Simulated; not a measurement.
Below: the site moment of Li2MnO2, space group P-3m1.

Method: LDA with U = 5.2 eV on Mn d; plane-wave spin-polarised DFT, collinear, default PAW files, self-consistent single point. Settings: cutoff 420 eV, 4×8×4 k-mesh, Fermi-Dirac occupations, smearing width 0.1 eV, search for lower states off, initial order antiferro q=(1/2,0,0) +-, supercell matrix ([2, 0, 0], [0, 1, 0], [0, 0, 1]), start orbitals matrices of the lowest run so far, PAW set soft 2, starting moments 0 0 0 0 4.5 -4.5 0 0 0 0 μB. Functional: LDA with U = 5.2 eV on Mn d. The state is antiferromagnetic and need not be the lowest. The cell is a database entry; whether it is the phase that this substance takes at low temperature was not checked, so the results belong to this structure alone. The program's own search for lower states was off in the run that this rests on.

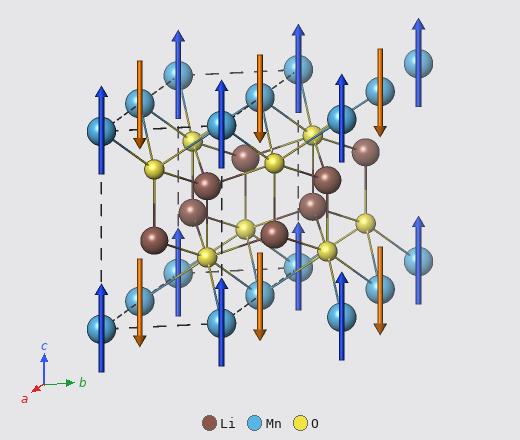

Site moment as arrows, the longest 4.30 μB. Up and down stand for the sign. Arrows give size and sign along the axis of quantisation, drawn up and down the page. The two directions have two colours. Bonds to atoms that aren't drawn are left out. 1×2×1 cells are drawn. Some periodic images of atoms are drawn too.

Q: Read off the main features.

Of the site moment by atom, the largest in size is 4.30 μB, on Mn5. Opposed moments of equal size cancel, so the cell has no net moment. Symmetry leaves 3 kinds of site among the 10 atoms, and equivalent atoms carry values of equal size.

Run time: 2.3 s on 4 threads of AMD EPYC 9B45 (Zen 5), shared host (SCF, LDA+U, spin-polarised, Li2MnO2, 10 atoms, k-mesh 4×8×4, cutoff 420 eV).

[Hosts, paths, dates, database ids (printed as entryN), source tags and the programs' standing remarks are cut or masked in the printed files.]

[Where a cell is said to come from a database of computed structures, the database is the Materials Project.]
